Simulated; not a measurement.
# Electronic density of states of Li₃Bi

Li₃Bi, cubic, space group Fm3̄m (No. 225); a = 6.691 Å. Calculated with the LDA functional (a plane-wave cutoff of 420 eV and 6 × 6 × 6 k-points); the density of states was taken on 10 × 10 × 10 k-points. Zero is the top of the valence band. Much of the empty weight without a curve is what the projection leaves unassigned; the run counts them as Li 2p, though other empty shells have a part in them.

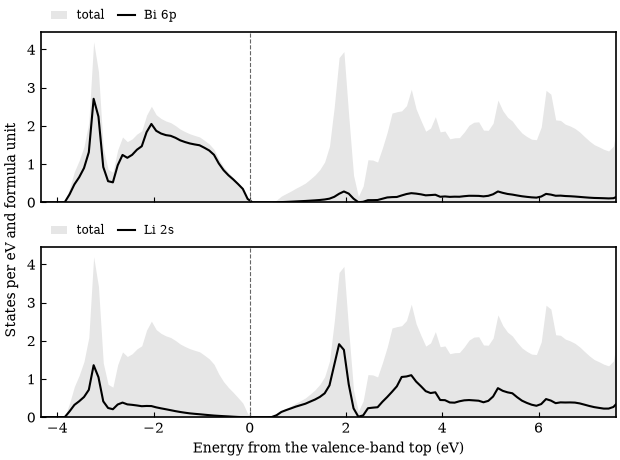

## Read from the plot

1. Where in the plot is the highest peak of filled states, and what makes it?
2. Read off the gap.
3. What are the highest filled states made of?

## Answers

1. Near −3.2 eV; mostly Bi 6p (64 %) with Li 2s (32 %).
2. About 0.4 eV.
3. Nearly all Bi 6p (90 %), counted over the uppermost 1 eV.

LDA as a rule gives too small a gap. Spin–orbit coupling is left out. It splits the 6p states of Bi by over 1 eV, which narrows such gaps, often by several tenths of an eV. The run says nothing on whether this crystal structure is the stable one.

Cost of the run (SCF, states at listed k-points, bands and DOS, LDA, Li3Bi, 4 atoms, k-mesh 6×6×6, cutoff 420 eV, dense mesh 10×10×10): 2.9 s of wall time on 4 threads of Intel Xeon Platinum 8488C (Sapphire Rapids), shared host.
